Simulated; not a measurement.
# GaP (F-43m): stress along the axis against strain, fitted and tested on a withheld row

System: GaP (F-43m), 1 P and 1 Ga in the cell. From the study “GaP (F-43m) under uniaxial strain along [001]”.

Method: DFT LDA, scalar-relativistic, plane waves, PAW; PAW set soft_1. Settings shared by all rows: cutoff 420 eV. The PAW files were made for PBE; the program adapts parts of them to the functional of the run, but their partial waves stay those of PBE, an approximation that was not tested in this session. Only the zone centre was solved, so an instability at another wavevector cannot show here.

Stress is positive in compression; energies are extrapolated to zero smearing, and E0 is that at rest; the edges not held and the atoms are relaxed in each cell.

Computed values, one withheld:

| strain (%) | stress along the axis (GPa) |
| --- | --- |
| -4 | 3.812 |
| -3 | 2.920 |
| -2 | 1.986 |
| -1 | 1.013 |
| 0 | 0.002 |
| 1 | ? |
| 2 | -2.114 |
| 3 | -3.212 |
| 4 | -4.332 |

What stress along the axis should the row at strain = 1 % hold? Fit a suitable law to the other rows.

**Law.** Hooke's law makes the stress proportional to the strain at first, and higher-order elasticity bends the line, so a cubic is fitted; stress is positive in compression. In symbols, σ = c0 + c1 x + c2 x² + c3 x³, x in %, with stress along the axis in GPa.

**Fit.** Least squares on 8 rows gives c0 = 0.0018622, c1 = -1.02736, c2 = -0.016384 and c3 = 5.8640e-4.

```csv
strain (%),computed,fit,computed − fit
-4,3.812,3.8116,0.0004
-3,2.920,2.9207,-0.0007
-2,1.986,1.9864,-0.0004
-1,1.013,1.0123,0.0007
0,0.002,0.0019,0.0001
2,-2.114,-2.1137,-0.0003
3,-3.212,-3.2118,-0.0002
4,-4.332,-4.3322,0.0002
```

The slope at zero strain gives a Young’s modulus of −100 c1 = 103 GPa along [001].

**Prediction.** At strain = 1 % the law predicts -1.0413 GPa. The computed value is -1.041 GPa, within one unit of its last digit of the prediction. The row lies between fitted rows, so this is an interpolation. The miss is of the size of the rounding of the printed values.

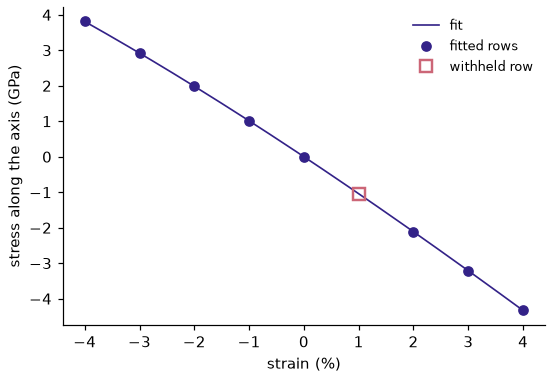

The rows, the fitted law and the withheld row.

Wall times in the study that this comes from, which may hold more runs than are used here (LDA, GaP, 2 atoms, cutoff 420 eV), all on 4 threads of Arm Neoverse V1, shared host:

| run | k-mesh | runs | wall time |
| --- | --- | --- | --- |
| cell relaxation | 8×8×8 | 1 | 3.4 s |
| cell relaxation | 12×12×12 | 9 | 3 to 11 s each |
| DFPT phonons | 12×12×12 | 9 | 33 s to 2 min each |

[Logs are printed without paths, hosts, clocks, repeated set-up lines and the standing remarks that a program may print on its own settings, such as how far it seeks lower states.]

[Hosts, paths, dates, database ids (printed as entryN), source tags and the programs' standing remarks are cut or masked in the printed files.]
